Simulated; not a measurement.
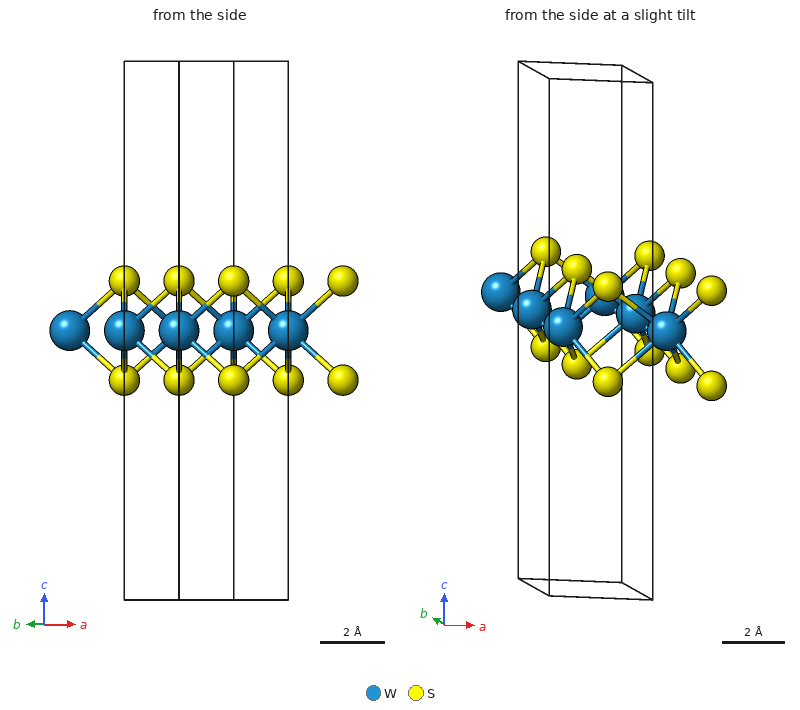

A ball-and-stick picture of a periodic sheet, seen from the side and from the side at a slight tilt. The surface normal points up in side views; the box is the simulation cell. 2×3 cells are drawn in the plane, with atoms at the edges repeated.

The cell holds 1 W, 2 S.

### What is exposed at the top and at the bottom?

The top face ends in S, the bottom face in S. The two faces are alike.

### What is the thickness of the slab?

About 3.1 Å from the lowest to the highest atom, with about 14 Å of vacuum to the next image.

### What layers make up the slab, from top to bottom?

Three planes: S / W / S.

### Describe the bonding.

The neighbours of W are six S in a trigonal prismatic arrangement at about 2.5 Å. Around each S lie three W in a trigonal pyramidal arrangement at about 2.5 Å. Not all metal-metal contacts are counted. The bonds build WS2 layers parallel to the surface.

Source of the structure: a structure listed in the Materials Project. The cell was then strained or its atoms displaced on purpose. An electronic-structure calculation with the program was run on it.

At this level of theory the run's own cell isn't at rest (stretched, at -6 GPa and forces up to 1.3 eV/Å), so its distances can differ from those at equilibrium, the more so the softer the solid.

Cost: the r2SCAN single point behind this (3 atoms in its input) took 57 s on one thread of AMD EPYC (Zen 3), with a peak memory of 0.76 GiB. The command was `dft run input.yaml --threads 1 --pin off --max-ram 2560MiB --backend cpu --events-out ev --progress --plain --runs-dir out`. The host was shared with other jobs. The program was a development build.
